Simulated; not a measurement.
**C2H6BFS: inputs that go wrong**

Aim: try 3 inputs for C2H6BFS as typed, read how each ends, and find what has to change.

The runs use an electronic-structure code, Gaussian basis; the settings change from run to run.

### 1 The molecule

The geometry comes from an earlier relaxation with PBE0-D4 in a triple-zeta def2 set; it is a stationary point, not always the lowest conformer.

SMILES `CCSBF`, 11 atoms, charge 0, spin multiplicity 1.

Atoms are counted from 1 here; the program's logs count them from 0.

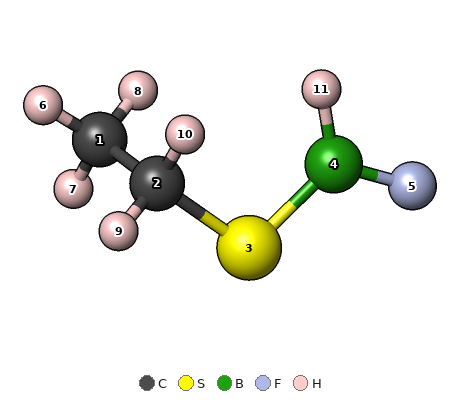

The structure; carbon dark grey, sulfur yellow, boron green, fluorine light blue, hydrogen pink; atoms are numbered from 1 in the order of the file.

### 2 Try 1

File in.yaml:

```yaml
crystal:
  periodic: [false, false, false]
  atoms:
    - {symbol: C, position_ang: [-0.830188, -0.646494, 1.365111]}
    - {symbol: C, position_ang: [0.594565, 0.276346, 0.641644]}
    - {symbol: S, position_ang: [1.130969, -0.422069, -0.892456]}
    - {symbol: B, position_ang: [0.115271, 0.437944, -1.960396]}
    - {symbol: F, position_ang: [0.396369, -0.109737, -3.391736]}
    - {symbol: H, position_ang: [-0.935370, -0.120297, 2.052743]}
    - {symbol: H, position_ang: [-0.290759, -1.471044, 1.521669]}
    - {symbol: H, position_ang: [-1.348321, -0.564503, 0.579172]}
    - {symbol: H, position_ang: [1.358643, 0.280428, 1.388243]}
    - {symbol: H, position_ang: [0.321105, 1.372354, 0.384722]}
    - {symbol: H, position_ang: [-0.701609, 1.102708, -1.691841]}
basis:
  gaussian: {orbitals: pcseg-2, fitting: {mean_field: cc-pVTZ-jkfit}, final_grid: {core_spheres: 5, valence_spheres: 4, degree: 11}}
magnetization: {spin_polarized: true, initial_magnetization: 0}
hamiltonian: {xc: {name: PBE}, dispersion: d4}
relax: {f_tol: 0.0001, max_steps: 1}
output: {forces: true}
```

Launch:

```
$ dft run in.yaml --threads 4 --pin off --events-out ev --progress --plain --max-ram 10444MiB
```

The log of the run:

```text
Functional definition: PBE
  name "PBE"
  cite "Perdew, Burke & Ernzerhof, Phys. Rev. Lett. 77, 3865 (1996) doi:10.1103/PhysRevLett.77.3865"
  parent pbe
  parameter kappa = 0.804
  parameter beta = 0.06672455060314922
  exchange = pbe_x(kappa = kappa, mu = beta*pi^2/3)
  correlation = pbe_c(beta = beta)
617 factors; integrals over basis functions are off by at most 9.0e-1 eV
mean field evaluation 1: about -16375.4147 eV, gradient 5.6e1 eV
mean field evaluation 2: about -16349.7550 eV, gradient 8.7e1 eV
mean field evaluation 4: about -16389.4546 eV, gradient 1.3e1 eV
mean field evaluation 8: about -16390.0457 eV, gradient 9.5e-2 eV
mean field evaluation 16: about -16390.0193 eV, gradient 2.7e-3 eV
mean field -16390.01932368 eV, -602.3221005913 hartree, gradient 2.6e-5 eV, S^2 0.000000; 0 other end points of the search recorded, 0 dependent functions left out
the calculation of the forces begins
reference -16390.01936785 eV, -602.3221022143 hartree; 24, 24 occupied and 214, 214 virtual orbitals, 617 factors
relax step   1: F+E_penalty+E_count = -16390.23397875 eV  Δ(F+E_penalty+E_count) = +0.000e0 eV  max|allowed force component| = 1.129e1 eV/Å  Δτ_max = 0.0000 Å  (40 SCF iters, accepted)
Error: geometry relaxation did not converge after 1 steps: max|allowed force component| = 1.13e1 eV/Å (threshold 1.0e-4). Raise `relax.max_steps` over both its present limit and 1, loosen `relax.f_tol`, or start from a geometry closer to equilibrium. Where this run's directory can be resumed (`checkpoint.write`), a resume goes on for up to `relax.max_steps` more
```

Wall time 1.9 s (4 threads of Arm Neoverse V1, shared host); peak memory 0.32 GiB.

Diagnosis: It stopped unconverged. The relaxation is allowed too few steps for its threshold. The start was also shaken off the relaxed geometry, so there is far to go. Cure: raise relax.max_steps.

### 3 Try 2

File in.yaml:

```yaml
crystal:
  periodic: [false, false, false]
  atoms:
    - {symbol: C, position_ang: [-0.557905, -0.509764, 1.226717]}
    - {symbol: C, position_ang: [0.535411, 0.255426, 0.651852]}
    - {symbol: S, position_ang: [1.169805, -0.460820, -0.810999]}
    - {symbol: B, position_ang: [0.162507, 0.258888, -1.992490]}
    - {symbol: F, position_ang: [0.316179, -0.062256, -3.213359]}
    - {symbol: H, position_ang: [-0.868085, -0.077548, 2.131782]}
    - {symbol: H, position_ang: [-0.268494, -1.498754, 1.417934]}
    - {symbol: H, position_ang: [-1.379570, -0.534404, 0.576576]}
    - {symbol: H, position_ang: [1.349112, 0.305959, 1.309963]}
    - {symbol: H, position_ang: [0.245608, 1.237318, 0.433392]}
    - {symbol: H, position_ang: [-0.641880, 1.031332, -1.711593]}
basis:
  gaussian: {orbitals: cc-pVTZ-DK}
magnetization: {spin_polarized: true, initial_magnetization: 1}
hamiltonian: {xc: {name: revPBE0}, dispersion: d4}
accuracy: high
output: {forces: true}
```

The command is unchanged.

The log of the run:

```text
Error: a molecule whose nuclei and cores have a total charge of 48 cannot have a net charge of 0 together with 1 unpaired electrons
```

Run time: 0.05 s. Hardware: 4 threads of Arm Neoverse V1, shared host.

**Diagnosis.** The program refused the input. The number of unpaired electrons doesn't fit the electron count. Its coordinates are also moved off the relaxed structure (shortest distance 1.05 Å, against 1.09 Å), and have to be restored too. To mend it, make charge and initial_magnetization agree: an even electron count takes an even number of unpaired electrons.

### 4 Try 3

File in.yaml:

```yaml
crystal:
  periodic: [false, false, false]
  atoms:
    - {symbol: C, position_ang: [-0.348691, -0.371703, 0.766698]}
    - {symbol: C, position_ang: [0.334632, 0.186248, 0.407408]}
    - {symbol: S, position_ang: [0.731128, -0.288012, -0.591353]}
    - {symbol: B, position_ang: [0.101567, 0.188772, -1.245306]}
    - {symbol: F, position_ang: [0.197612, -0.045395, -2.008349]}
    - {symbol: H, position_ang: [-0.542553, -0.048468, 1.554424]}
    - {symbol: H, position_ang: [-0.195777, -0.936721, 1.033910]}
    - {symbol: H, position_ang: [-1.005936, -0.389670, 0.420420]}
    - {symbol: H, position_ang: [0.983727, 0.191225, 0.955181]}
    - {symbol: H, position_ang: [0.153505, 0.902211, 0.316015]}
    - {symbol: H, position_ang: [-0.401175, 0.644582, -1.248036]}
basis:
  gaussian: {orbitals: def2-mTZVP}
total_charge: 1
magnetization: {spin_polarized: true, initial_magnetization: 1}
hamiltonian: {xc: {name: CAM-B3LYP}, dispersion: d4}
```

Same command.

The log of the run:

```text
Functional definition: CAM-B3LYP
  name "CAM-B3LYP"
  cite "Yanai, Tew & Handy, Chem. Phys. Lett. 393, 51 (2004) doi:10.1016/j.cplett.2004.06.011"
  cite "Iikura, Tsuneda, Yanai & Hirao, J. Chem. Phys. 115, 3540 (2001) doi:10.1063/1.1383587"
  cite "Becke, Phys. Rev. A 38, 3098 (1988) doi:10.1103/PhysRevA.38.3098"
  cite "Lee, Yang & Parr, Phys. Rev. B 37, 785 (1988) doi:10.1103/PhysRevB.37.785"
  cite "Vosko, Wilk & Nusair, Can. J. Phys. 58, 1200 (1980) doi:10.1139/p80-159"
  parameter alpha = 0.19
  parameter beta = 0.46
  parameter omega = 0.33/bohr
  parameter ac = 0.81
  # Exact exchange under (alpha + beta erf(omega r))/r, Becke's under what is left of 1/r.
  exchange = (1 - alpha - beta)*b88_x + beta*b88_x_sr(omega) + alpha*exact_x + beta*exact_x_lr(omega)
  correlation = (1 - ac)*vwn5_c + ac*lyp_c
1178 factors; their error is unknown
320 factors; integrals over basis functions are off by at most 4.6e-6 eV
mean field evaluation 1: about -16228.9978 eV, gradient 1.2e2 eV
mean field evaluation 2: about -16214.5750 eV, gradient 1.3e2 eV
mean field evaluation 4: about -16274.9009 eV, gradient 1.1e1 eV
mean field evaluation 8: about -16275.4238 eV, gradient 4.0e-1 eV
mean field evaluation 16: about -16275.4809 eV, gradient 2.0e-2 eV
mean field evaluation 32: about -16275.4722 eV, gradient 1.0e0 eV
mean field -16275.48085629 eV, -598.1128895516 hartree, gradient 2.6e-5 eV, S^2 0.753330; 2 other end points of the search recorded, 0 dependent functions left out
reference -16275.48096202 eV, -598.1128934370 hartree; 24, 23 occupied and 92, 93 virtual orbitals, 1178 factors
Total energy: -16275.66824226 eV, -598.1197758590 hartree
```

It took 6.5 s on 4 threads of Arm Neoverse V1, shared host; peak memory 0.53 GiB.

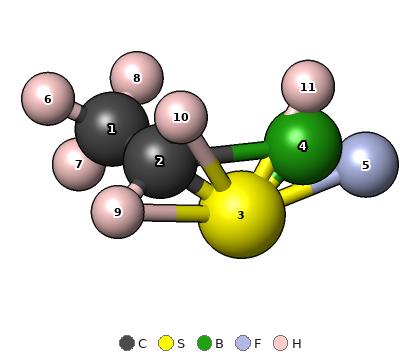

The geometry of this input.

Diagnosis: The run converged, but a converged run isn't a right one. The geometry is squeezed well below its size. The shortest distance is 0.64 Å (C1–H7), against 1.09 Å in the relaxed molecule. It also asks for charge 1 and multiplicity 2, another species or state than the molecule above. Its energy is no property of the relaxed molecule. Cure: use the relaxed coordinates, and set charge and spin to those of the species named.

### 5 Summary

```csv
try,level,ended,cause,time
1,PBE/pcseg-2,not converged,the relaxation is allowed too few steps for its threshold,1.9 s
2,revPBE0/cc-pVTZ-DK,refused,the number of unpaired electrons doesn't fit the electron count,0.05 s
3,CAM-B3LYP/def2-mTZVP,converged,the geometry is squeezed well below its size,6.5 s
```

1 not converged, 1 refused, 1 converged. A refusal costs next to no computing time. The dangerous case is the input that converges on a wrong geometry, charge, spin, basis or grid: often only a look at the input shows it.
